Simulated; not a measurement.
# How the atoms sit in HfO₂

HfO₂, tetragonal, space group P4̄2₁m (No. 113); a = 5.134 Å and c = 4.893 Å. The picture shows the structure after relaxing cell and atoms with PBEsol.

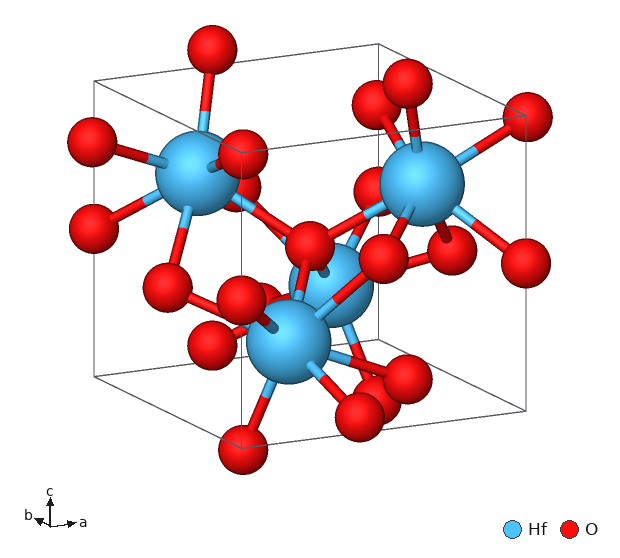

The frame is the conventional cell. Atoms beyond the cell are drawn where they complete the neighbours of those inside.

Around each Hf lie seven O, one at 2.00 Å and six at 2.14–2.19 Å. The bonds link all atoms into one three-dimensional net.

The conventional cell holds 4 formula units in 128.9 Å³, which makes a density of 10.84 g/cm³. HfO₂ normally takes another structure (P2₁/c).

Cost of the run (cell relaxation, PBEsol, HfO2, 12 atoms, k-mesh 4×4×4, cutoff 600 eV): 26 s of wall time on 8 threads of Arm Neoverse V1, shared host.
